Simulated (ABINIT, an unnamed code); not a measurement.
# A GW chain in ABINIT: AlHO2 (Pnnm), part 3 of 3

Aim: the G0W0 gap of AlHO2 (Pnnm) on LDA, step by step.

ABINIT 10.8.3; LDA and many-body steps on it, plane waves. Known limits of the many-body steps: not at the basis limit; coarse k mesh.

So far. Step 4 (Empty states on the mesh, 2×2×4 mesh, 116 bands): On this mesh the gap is 5.900 eV. Step 5 (Screening, 2×2×4 mesh, 108 bands, screening to 176.9 eV): Local fields lower ε∞ by 7 %. On a Γ-centred mesh this coarse the value itself is usually too large, while a short band sum pulls it down.

## Step 6: Self-energy, 2×2×4 mesh, 108 bands, screening to 176.9 eV

The self-energy is evaluated for the states that the input lists, and the levels follow from it, in one-shot runs by the linearised quasiparticle equation.

This step: G0W0 on LDA, plane waves, norm-conserving pseudopotentials.

Contents of run.abi:

```
acell 3*1.0 Angstrom
rprim 
  4.186247000000 0.000000000000 0.000000000000
  0.000000000000 4.734166000000 0.000000000000
  0.000000000000 0.000000000000 2.862746000000
ntypat 3
znucl 13 1 8
natom 8
typat 1 1 2 2 3 3 3 3
xred 
  0.500000000000 0.500000000000 0.500000000000
  0.000000000000 -0.000000000000 0.000000000000
  0.500000000000 -0.000000000000 0.500000000000
  0.000000000000 0.500000000000 0.000000000000
  0.739083000000 0.145168000000 0.500000000000
  0.260917000000 0.854832000000 0.500000000000
  0.760917000000 0.645168000000 0.000000000000
  0.239083000000 0.354832000000 0.000000000000
pp_dirpath "pseudos"
pseudos "Al.upf, H.upf, O.upf"
ecut 36
ngkpt 2 2 4
nshiftk 1
shiftk 0 0 0
kptopt 1
chksymbreak 0
istwfk *1
occopt 1
irdwfk 1
optdriver 4
nband 108
gwcalctyp 0
ecutsigx 36
symsigma 1
nkptgw 1
kptgw 
  0.0000000000 0.0000000000 0.0000000000
bdgw 
  15 18
ecuteps 6.5
irdscr 1
ppmodel 1
indata_prefix "in"
outdata_prefix "out"
tmpdata_prefix "tmp"
```

On the command line:

```bash
> OMP_NUM_THREADS=1 mpirun -n 4 abinit run.abi > log
```

Numbers of over 12 decimals in the logs are rounded to 6 here.

The program printed:

```text
.Version 10.8.3 of ABINIT. v10.8.2 released Aug 2026.

 Symmetries : space group Pn n m (# 58); Bravais oP (primitive ortho.)
[... echo of the input left out ...]
== DATASET  1 ==================================================================
-   mpi_nproc: 4, omp_nthreads: 1 (-1 if OMP is not activated)

--- !DatasetInfo
iteration_state: {dtset: 1, }
dimensions: {natom: 8, nkpt: 12, mband: 108, nsppol: 1, nspinor: 1, nspden: 1, mpw: 3976, }
cutoff_energies: {ecut:  36.0, pawecutdg:  -1.0, }
electrons: {nelect:   3.20000000E+01, charge:   0.00000000E+00, occopt:   1.00000000E+00, tsmear:   1.00000000E-02, }

 SIGMA: Calculation of the GW corrections

 Based on a program developped by R.W. Godby, V. Olevano, G. Onida, and L. Reining.
 Incorporated in ABINIT by V. Olevano, G.-M. Rignanese, and M. Torrent.
.Using double precision arithmetic ; gwpc =  8

[... cell and pseudopotentials left out ...]
--------------------------------------------------------------------------------

 ==== K-mesh for the wavefunctions ====
 Number of points in the irreducible wedge :    12
[... list of points left out ...]
 Together with  8 symmetry operations and time-reversal symmetry
 yields    16 points in the full Brillouin Zone.

 ==== Q-mesh for screening function ====
 Number of points in the irreducible wedge :    12
[... list of points left out ...]
 Together with  8 symmetry operations and time-reversal symmetry
 yields    16 points in the full Brillouin Zone.

 vcoul_init : cutoff-mode = AUXILIARY_FUNCTION
 q-points for optical limit:   1
     1)      0.000010    0.000020    0.000030
 setmesh: FFT mesh size selected  =    48x   54x   32
          total number of points  =        82944

 Number of electrons calculated from density =   32.0000; Expected =   32.0000
 average of density, n =  0.083580
 r_s =    1.4188
 omega_plasma =   27.8873 [eV]

 === KS Band Gaps ===
  >>>> For spin  1
   Minimum direct gap =   5.9000 [eV], located at k-point      :   0.0000  0.0000  0.0000
   Fundamental gap    =   5.9000 [eV], Top of valence bands at :   0.0000  0.0000  0.0000
                                       Bottom of conduction at :   0.0000  0.0000  0.0000
 SIGMA fundamental parameters:
 PLASMON POLE MODEL  1
 number of plane-waves for SigmaX                 3947
 number of plane-waves for SigmaC and W            297
 number of plane-waves for wavefunctions          3947
 number of bands                                   108
 number of independent spin polarizations            1
 number of spinorial components                      1
 number of k-points in IBZ                          12
 number of q-points in IBZ                          12
 number of symmetry operations                       8
 number of k-points in BZ                           16
 number of q-points in BZ                           16
 number of frequencies for dSigma/dE                 9
 frequency step for dSigma/dE [eV]                0.25
 number of omega for Sigma on real axis              0
 max omega for Sigma on real axis  [eV]           0.00
 zcut for avoiding poles [eV]                     0.10

 EPSILON^-1 parameters (SCR file):
 dimension of the eps^-1 matrix on file            297
 dimension of the eps^-1 matrix used               297
 number of plane-waves for wavefunctions          3947
 number of bands                                   108
 number of q-points in IBZ                          12
 number of frequencies                               2
 number of real frequencies                          1
 number of imag frequencies                          1

 matrix elements of self-energy operator (all in [eV])

 Perturbative Calculation

--- !SelfEnergy_ee
iteration_state: {dtset: 1, }
kpoint     : [   0.000,    0.000,    0.000, ]
spin       : 1
KS_gap     :    5.900
QP_gap     :    8.300
Delta_QP_KS:    2.400
data: !SigmaeeData |
     Band     E0 <VxcDFT>   SigX SigC(E0)      Z dSigC/dE  Sig(E)    E-E0       E
       15   4.397 -20.446 -25.821   4.205   0.815  -0.227 -21.400  -0.954   3.443
       16   4.444 -20.694 -25.955   4.118   0.816  -0.225 -21.627  -0.933   3.511
       17  10.344 -14.137  -8.926  -3.484   0.850  -0.177 -12.669   1.467  11.811
       18  13.181 -10.275  -4.623  -3.847   0.868  -0.152  -8.708   1.566  14.747

== END DATASET(S) ==============================================================
================================================================================

 -outvars: echo values of variables after computation  --------
           etotal      0.0000000000E+00
            nband         108
             nkpt          12
          spgroup          58
 [... the other variables as echoed above ...]

 Calculation completed.
```

Numbers from this step:

```yaml
g0w0_gap_on_the_points_computed: 8.3 eV
starting_gap_on_the_mesh: 5.900 eV
k_of_the_valence_top: 0, 0, 0
k_of_the_conduction_bottom: 0, 0, 0
z_at_the_valence_top: 0.816
z_at_the_conduction_bottom: 0.85
least_direct_g0w0_gap_on_the_computed_points: 8.3 eV
```

The gap on the mesh goes from 5.90 eV to 8.30 eV, a correction of +2.40 eV.

Limits: finite bands, cutoff and mesh; coarse k mesh. v1 is the top filled band, c1 the lowest empty one. The levels before and after the correction (eV, zero at the valence-band top of each column):

```tsv
	conduction bottom	valence top
Kohn-Sham	5.90	0.00
G0W0	8.30	0.00
```

```tsv
	level	energy (eV)
Kohn-Sham	Γ v2	-0.046
Kohn-Sham	Γ v1	0.000
Kohn-Sham	Γ c1	5.900
Kohn-Sham	Γ c2	8.737
G0W0	Γ v2	-0.068
G0W0	Γ v1	0.000
G0W0	Γ c1	8.300
G0W0	Γ c2	11.236
```

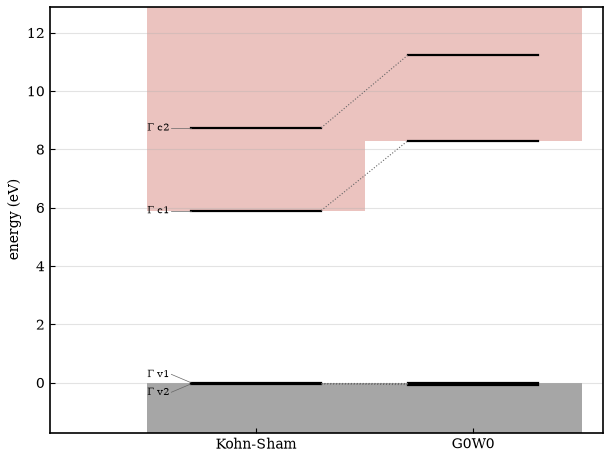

Levels before and after the correction. Shaded: valence and conduction bands.

## Step 8: Outcome

```
LDA gap              : 5.90 eV, direct
G0W0 gap on the mesh : 8.30 eV
GW settings          : 2×2×4 mesh, 108 bands, screening to 176.9 eV, Godby-Needs plasmon pole
known limits         : not at the basis limit; coarse k mesh
```

G0W0 moves the gap on the mesh from 5.90 eV to 8.30 eV (+2.40 eV), with Z of 0.82 and 0.85 at the edges. Local fields lower the RPA ε∞ on this mesh from 3.31 to 3.07; a Γ-centred mesh this coarse tends to raise both, most where the direct gap is narrow, while a short band sum lowers them. Only 1 of the mesh's irreducible points was corrected, so a valley elsewhere could overtake. The dearest step here is «empty states on the mesh». Bands and cutoff are finite, so the gap is not at the basis limit. The miss can reach some tenths of an eV and take either sign; the mesh is an error of its own. In the G0W0 run levels were corrected at 1 k point alone, so a gap called «on the mesh» is the least over those, and an edge elsewhere would be missed. The 2×2×4 mesh is coarse for this cell, which bears on the long-range parts of exchange and screening.

[Paths, hosts, dates, memory and timing lines, banners, echoed tables and standing remarks are left out of the program output.]

[Logs are printed without paths, hosts, clocks, repeated set-up lines and the standing remarks that a program may print on its own settings, such as how far it seeks lower states.]

[Runs of the session that timed out or met a known fault of the program may be left out.]

[Hosts, paths, dates, database ids (printed as entryN), source tags and the programs' standing remarks are cut or masked in the printed files.]

[G0W0 gaps are taken among the corrected bands and points alone; a level outside them can change the order at an edge.]

[Where the unnamed code stands beside ABINIT at settings called matched, ABINIT's density can come from a denser mesh and the files from another edition; pairs whose starting gaps differed by over 0.03 eV were left out, so agreement reads better than it is.]
